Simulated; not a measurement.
# Cost against accuracy in the optics of WS2 (Tungstenite), part 2 of 2

How far do the settings move the optical read-outs of WS2 (Tungstenite)? The cell comes from an older database entry, whose edges can differ from later determinations, mostly by under a per cent.

DFT, PBE, plane-wave PAW, default files, scalar-relativistic, independent-particle optical response without local fields.

So far. Step 6 (Scissors of 1.6 eV): ε∞ goes from 12.6 to 9.47, the least direct gap goes from 1.74 to 3.34 eV, the onset goes from 1.74 to 3.34 eV and the main peak goes from 2.73 to 4.33 eV, at about the same cost.

The database entry behind the starting cell differs from later determinations by our own check (an axis about 1.4 % long against later determinations), so it need not match the best structure at ambient conditions.

## Step 7: Scissors of 2 eV

A scissors shift moves all empty bands up rigidly, as a cheap stand-in for the quasiparticle correction.

File input.yaml:

```yaml
crystal:
  lattice:
    - [3.18, 0.0, 0.0]
    - [-1.59, 2.753960784, 0.0]
    - [0.0, 0.0, 12.5]
  atoms:
    - { symbol: W, position: [0.6666666667, 0.3333333333, 0.75] }
    - { symbol: W, position: [0.3333333333, 0.6666666667, 0.25] }
    - { symbol: S, position: [0.6666666667, 0.3333333333, 0.375] }
    - { symbol: S, position: [0.3333333333, 0.6666666667, 0.875] }
    - { symbol: S, position: [0.6666666667, 0.3333333333, 0.125] }
    - { symbol: S, position: [0.3333333333, 0.6666666667, 0.625] }
kpoints:
  mp_grid: { grid: [9, 9, 2] }
scf:
  occupations: { method: fixed }
hamiltonian:
  xc: pbe
  pseudopotentials: { kind: paw }
output:
  optics:
    e_range: [0, 14]
    de: 0.05
    sigma: 0.1
    scissors: 2.0
    nscf_kmesh: { grid: [9, 9, 2] }
    bands: { spectra_wanted_up_to: 14 }
```

Command:

```bash
$ dft run input.yaml --threads 4 --pin off --max-ram 8192MiB --backend cpu --events-out ev --progress --plain --runs-dir out
```

Numbers of over 12 decimals in the logs are rounded to 6 here.

What it wrote:

```text
[...]
Crystal: 6 atoms, lattice volume = 109.470 Å³
Basis set: ecut = 420 eV, 2129 PW (Γ)
Bands: 32, of which v1, the nominal top of the filled ones, is band 26 counted from 1 (25 counted from 0)
[...]
k-points: 24 of 162
[...]
SCF 1 converged in 9 iterations: F = -24382.799755 eV  dr2 = 1.21e-12
[...]
SCF converged after 9 iterations
Free energy (F): -24382.799755 eV
[...]
Fermi energy:    11.265513 eV
[...]
(head of the table of spectra)
# eps_inf(xx yy zz) = 9.989822 9.989822 6.918749
# eps_inf_bands = all
# eps_inf_summed_bands(xx yy zz) = 9.932222 9.932222 6.860352
# eps_inf_completed(xx yy zz) = 9.989822 9.989822 6.918749
# k_sum = mesh_cells
# eps2_relative_error = 0.0007
# eps_inf_relative_error = 0.0040
# f_sum_n_eff(xx yy zz) = 41.726336 41.726336 42.020913 of n_electrons = 52.000000
# f_sum_n_eff_momentum_only(xx yy zz) = 43.749342 43.749342 43.911761
# n_bands = 60
# n_bands_set_by = photon_energy
# valid_up_to_ev = 17.824883
# evaluated_top_ev = 96.900000
# all_electron_strengths = true
# band_completion = completed
# lanczos_steps = 7
# wanted_up_to_ev = 14.000000
# change_inside_cells = 0.0004 (estimated)
```

The job ended after 50 s (4 threads of Arm Neoverse V1, shared host; peak memory 1.1 GiB; 3.3 min of CPU time).

This step gave:

| Item | Value |
| --- | --- |
| electronic dielectric constant ε∞, mean over x, y and z (by symmetry where fewer were run) | 8.966 |
| absorption onset, first axis (α over 10⁴ cm⁻¹, or the direct gap if that lies higher) | 3.739 eV |
| main peak of Im epsilon, first axis | 4.734 eV |
| photocurrent from vertical transitions in a film 500 nm thick on a perfect mirror (two passes), AM1.5G, no front reflection, all carriers collected | 0.1419 mA/cm² |
| least direct gap on the mesh | 3.739 eV |
| bands summed | 60 |
| spectra valid up to | 17.82 eV |
| electrons in the f-sum | 41.73 |

The Im ε, E ∥ x or y has structure finer than the step of the table below, so its rows give means over 1 eV, whole bins alone (the curve runs from 0 to 14 eV). Peaks (eV: height): base run 2.8: 23.4, 4.6: 16.6; scissors of 2 eV 4.8: 23.4, 6.6: 16.6.

The runs together, line E ∥ x or y. The Im ε, E ∥ x or y by photon energy; means over each step:

```csv
photon energy (eV),base run,scissors of 2 eV
1,0,0
2,5.49,0
3,19.9,0
4,13.3,5.49
5,13.4,19.9
6,10.1,13.3
7,7.25,13.4
8,4.72,10.1
9,4.10,7.25
10,4.35,4.72
11,4.47,4.10
12,3.37,4.35
13,2.71,4.47
```

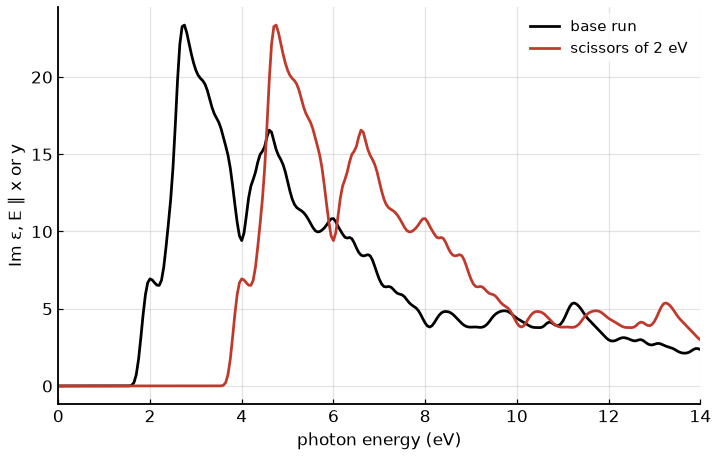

Im ε, E ∥ x or y against photon energy.

ε∞ goes from 12.6 to 8.97, the least direct gap goes from 1.74 to 3.74 eV, the onset goes from 1.74 to 3.74 eV and the main peak goes from 2.73 to 4.73 eV, at about the same cost.

## Step 8: Cost and result

Times are for 4 threads of Arm Neoverse V1, shared host. The series side by side:

```csv
no.,run,"absorption onset, first axis (α over 10⁴ cm⁻¹, or the direct gap if that lies higher) (eV)","electronic dielectric constant ε∞, mean over x, y and z (by symmetry where fewer were run)","main peak of Im epsilon, first axis (eV)",time,memory (GiB)
1,spectrum,1.739,12.57,2.733,57 s,1.1
2,scissors of 0.4 eV,2.139,11.56,3.133,52 s,1.1
3,scissors of 0.8 eV,2.539,10.74,3.534,52 s,1.1
4,scissors of 1.2 eV,2.939,10.05,3.933,50 s,1.1
5,scissors of 1.6 eV,3.339,9.471,4.334,49 s,1.1
6,scissors of 2 eV,3.739,8.966,4.734,50 s,1.1
```

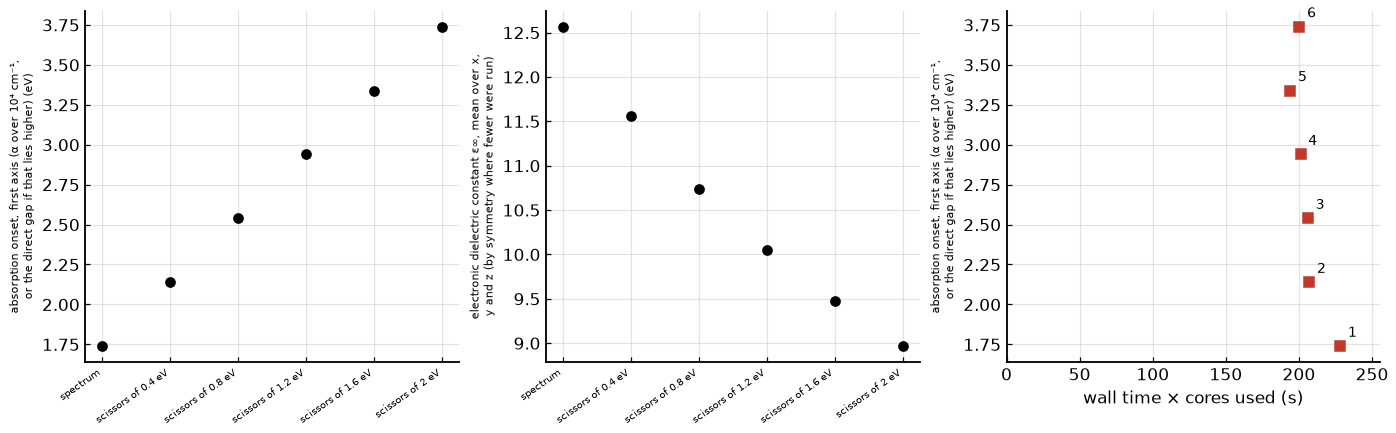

The series as plots; the last panel sets the first result against cost, with the runs numbered as in the table.

## Step 9: Results

| Quantity | Value |
| --- | --- |
| electronic dielectric constant ε∞, mean over x, y and z (by symmetry where fewer were run) (independent particles) | 12.6 |
| absorption onset, first axis (α over 10⁴ cm⁻¹, or the direct gap if that lies higher) | 1.74 eV |
| main peak of Im epsilon, first axis | 2.73 eV |
| photocurrent from vertical transitions in a film 500 nm thick on a perfect mirror (two passes), AM1.5G, no front reflection, all carriers collected | 21.4 mA/cm² |

**Reading.** ε∞ moves most in “scissors of 2 eV” (-29 %), “scissors of 1.6 eV” (-25 %) and “scissors of 1.2 eV” (-20 %). Lines 0.1 eV wide carry a tail of absorption under the direct gap, past the threshold already at 1.68 eV. Across the runs of step 8 the absorption onset, first axis (α over 10⁴ cm⁻¹, or the direct gap if that lies higher) runs from 1.74 eV (spectrum) to 3.74 eV (scissors of 2 eV). Excitons and phonon-assisted transitions are missing, and so are local fields; PBE gaps are as a rule too small, which pulls the onset down and ε∞ up. In the base run ε includes the program's bounded estimate of what the bands above those summed add. Spin-orbit coupling is left out although heavy atoms are present.

[Logs are printed without paths, hosts, clocks, repeated set-up lines and the standing remarks that a program may print on its own settings, such as how far it seeks lower states.]

[Hosts, paths, dates, database ids (printed as entryN), source tags and the programs' standing remarks are cut or masked in the printed files.]
